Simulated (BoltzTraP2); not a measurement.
# AgRhO₂: Seebeck coefficient across the gap

AgRhO₂ (space group R3̄m, No. 166); a = 3.024 Å and c = 18.342 Å. Bands from the unnamed code with LDA, interpolated and summed by BoltzTraP2 with a constant relaxation time.

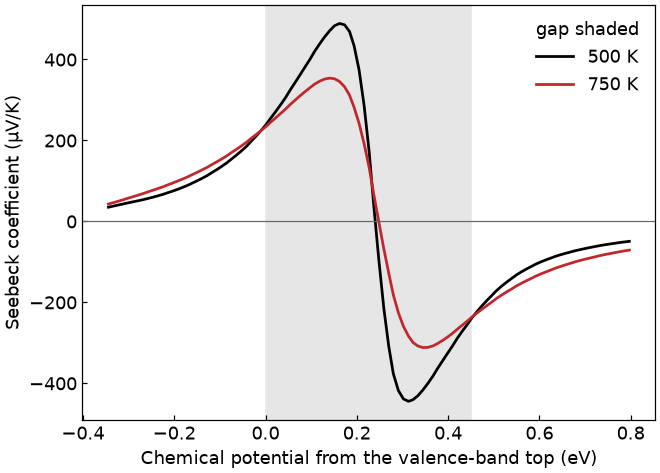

At 500 K S reaches 489 µV/K on the hole side of the gap and −445 µV/K on the electron side. It passes through zero at 0.24 eV, where the parts of holes and electrons cancel, close to the middle of the gap. The rule of Goldsmid and Sharp, E_g ≈ 2e|S|T at the largest |S|, gives 0.49 eV; the gap of these bands is 0.45 eV. LDA tends to make gaps too small, and the peaks with them. Spin–orbit coupling is left out; it would split the bands at the edges, which can change the curves for holes most. Whether AgRhO₂ takes this structure at room conditions isn't tested here.

Values given without a source come from calculations.

Wall times in the study that this comes from, which may hold more runs than are used here (LDA, AgRhO2, 4 atoms), all on 2 threads of Intel Xeon Platinum 8375C at 2.90GHz (Ice Lake), shared host:

| program | run | k-mesh | cutoff | dense mesh | wall time |
| --- | --- | --- | --- | --- | --- |
| unnamed code | cell relaxation | 15×15×15 | 420 eV | – | 51 s |
| unnamed code | SCF, dense-mesh levels and bands, from a saved state | 15×15×15 | 420 eV | 18×18×18 | 19 s |
| BoltzTraP2 | BoltzTraP2 interpolation and integration | – | – | 18×18×18 | 9.2 s |
